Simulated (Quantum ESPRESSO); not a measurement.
Consider HfC (Fm-3m), space group Fm-3m.

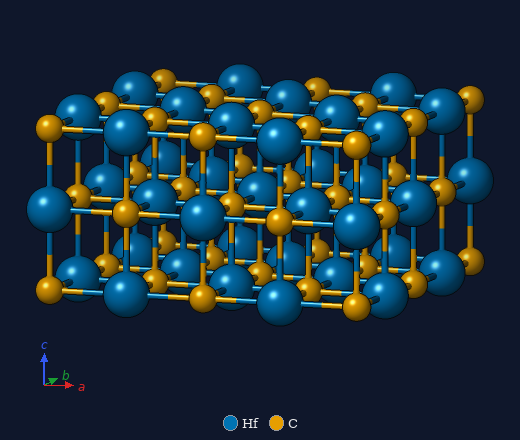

The structure (hafnium blue, carbon orange). 2×2×1 conventional cells are drawn. Some periodic images of atoms are drawn too.

```xyz
2
Lattice="0.0000 2.3262 2.3262 2.3262 0.0000 2.3262 2.3262 2.3262 0.0000" Properties=species:S:1:pos:R:3 pbc="T T T"
Hf    2.3262    2.3262    2.3262
C     0.0000    0.0000    0.0000
```

Level of theory: DFT PBE, scalar-relativistic, plane waves, PseudoDojo 0.4.1 norm-conserving pseudopotentials, in Quantum ESPRESSO 7.5. Settings: cutoff 1115.7 eV, cold occupations, smearing width 0.2721 eV, n Wannier 10, projections Hf: s;d, C: s;p, frozen window top 2.5 eV over the Fermi level, coarse k mesh 9×9×9, 3×3×3 q-mesh, 9×9×9 k-mesh, fine q mesh 13×13×13, fine mesh 26×26×26, delta width 0.05 eV, window 0.3 eV. The resistivity rests on one fine mesh, a coarse one, and its convergence is untested: it is no result for this metal. Spin–orbit coupling is left out, though Hf is heavy. The q mesh of ph.x (3×3×3), the k mesh and smearing of the ground state (9×9×9) and EPW's coarse k mesh (9×9×9) were not varied.

Q: Predict the a2F against phonon energy.

λ = 2∫α²F(ω)/ω dω weights soft modes most: the lower half of the spectrum holds 13 % of the area but 37 % of λ. The coupling constant from the curve is λ = 0.24; modes below 57.2 meV give half. The most distinct maxima of the a2F lie at 56.5, 58.8, 61.1, 65.8 and 68.2 meV, the highest at 61.1 meV.

The a2F has structure finer than the step of the table below, so its rows give means over 5 meV, whole bins alone (the curve runs from 0.195 to 97.1 meV). Peaks (meV: height): 17.4: 0.124, 56.5: 0.381, 58.8: 0.493, 61.1: 0.572, 65.8: 0.249, 68.2: 0.188, 71.3: 0.125.

A2F against phonon energy; means over each step:

```
phonon energy (meV)      a2F
                  5  0.00595
                 10   0.0162
                 15   0.0432
                 20   0.0510
                 25   0.0170
                 30   5.0e-6
                 35        0
                 40        0
                 45        0
                 50  0.00438
                 55    0.235
                 60    0.373
                 65    0.147
                 70   0.0949
                 75   0.0567
                 80   0.0207
                 85   3.7e-4
                 90        0
```

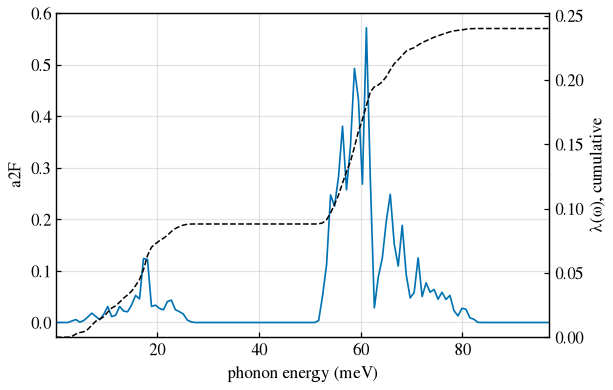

A2F against phonon energy. The dashed line is the running λ.

Measured cost of this study's runs, whether or not they are used above (PBE, HfC, 2 atoms, cutoff 1115.7 eV), all on 8 MPI ranks of Arm Neoverse V1, shared host:

| program | run | k-mesh | q-mesh | fine q-mesh | dense mesh | wall time |
| --- | --- | --- | --- | --- | --- | --- |
| Quantum ESPRESSO's pw.x | cell relaxation | 9×9×9 | – | – | – | 13 s |
| Quantum ESPRESSO's pw.x | SCF | 9×9×9 | – | – | – | 5.3 s |
| Quantum ESPRESSO's ph.x | phonons by linear response | 9×9×9 | 3×3×3 | – | – | 6.3 min |
| Quantum ESPRESSO's pw.x | bands at fixed density | – | – | – | – | 7 s |
| Quantum ESPRESSO's pw.x | states at fixed density | 9×9×9 | – | – | – | 2.1 min |
| Quantum ESPRESSO's epw.x | Wannier functions and couplings on the coarse meshes | 9×9×9 | 3×3×3 | – | – | 14 min |
| Quantum ESPRESSO's epw.x | resistivity from the Boltzmann equation | 9×9×9 | 3×3×3 | 10×10×10 | 20×20×20 | 71 s |
| Quantum ESPRESSO's epw.x | resistivity from the Boltzmann equation (altered settings) | 9×9×9 | 3×3×3 | 16×16×16 | 16×16×16 | 94 s |
| Quantum ESPRESSO's epw.x | Eliashberg function and coupling | 9×9×9 | 3×3×3 | 13×13×13 | 26×26×26 | 2.9 min |

Each time is that of one step. Some steps read the files of earlier runs, which need not all be listed here.

[The logs of pw.x and epw.x are selected lines.]

[Logs are printed without paths, hosts, clocks, repeated set-up lines and the standing remarks that a program may print on its own settings, such as how far it seeks lower states.]

[Hosts, paths, dates, database ids (printed as entryN), source tags and the programs' standing remarks are cut or masked in the printed files.]
